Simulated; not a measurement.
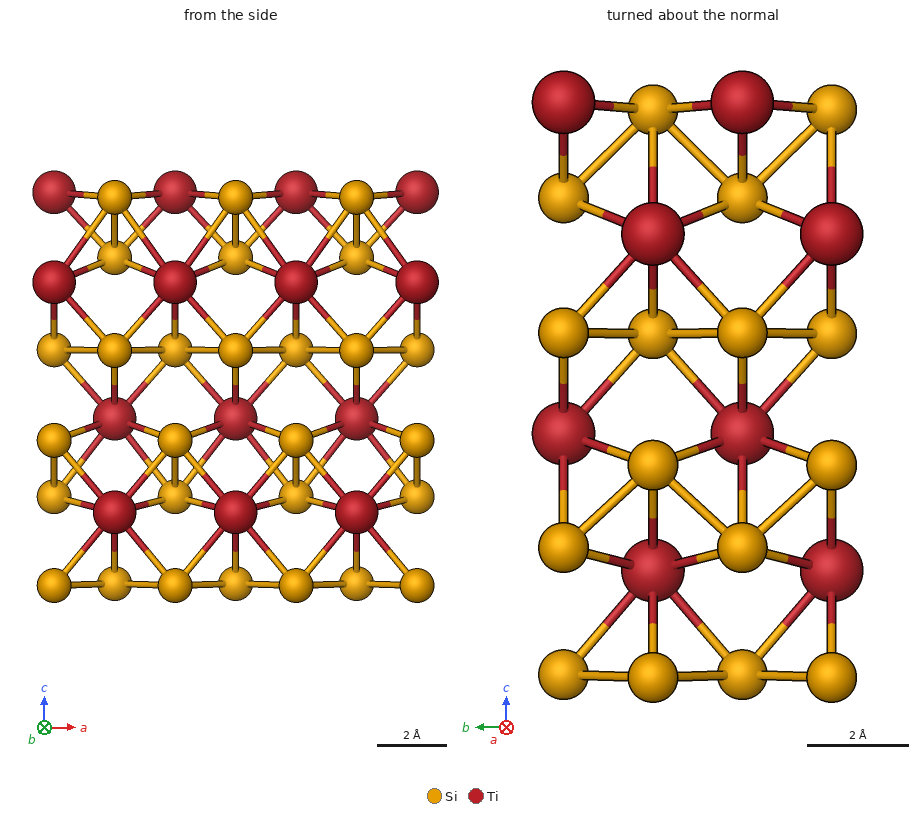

A ball-and-stick picture of a periodic slab, seen from the side and turned about the normal. The surface normal points up in side views; the vacuum is left out. 3×2 cells are drawn in the plane, with atoms at the edges repeated.

The cell holds 4 Ti, 8 Si. The slab was cut from bulk TiSi2 (Cmcm).

**With which atoms do the two faces end?**

The top face ends in Si and Ti, the bottom face in Si. The faces differ, so the slab can carry a dipole.

**Give the thickness from the bottom atom to the top atom.**

About 11 Å from the lowest to the highest atom.

**Index the surface.**

(0 1 0).

Computational set-up: DFT r2SCAN, scalar-relativistic, plane waves, PAW, E_cut = 500 eV, a 10×10×1 grid in reciprocal space, Gaussian smearing of 0.1 eV, no spin polarisation.

**Predict the work functions of both surfaces.**

3.64 eV at the top and 5.25 eV at the bottom.

The initial geometry was a structure based on an entry of the Materials Project, from which, or from its relaxed cell, a slab was cut. The atoms were relaxed in a fixed cell with DFT r2SCAN, scalar-relativistic, plane waves, PAW.

Cost: the r2SCAN relaxation behind this (12 atoms in its input) took 19 min on one thread of AMD EPYC 7R43 (Zen 3), with a peak memory of 1.5 GiB. Launch command: `dft run input.yaml --threads 1 --pin off --max-ram 2560MiB --backend cpu --events-out ev --progress --plain --runs-dir out`. The host was shared with other jobs. The program was a development build.
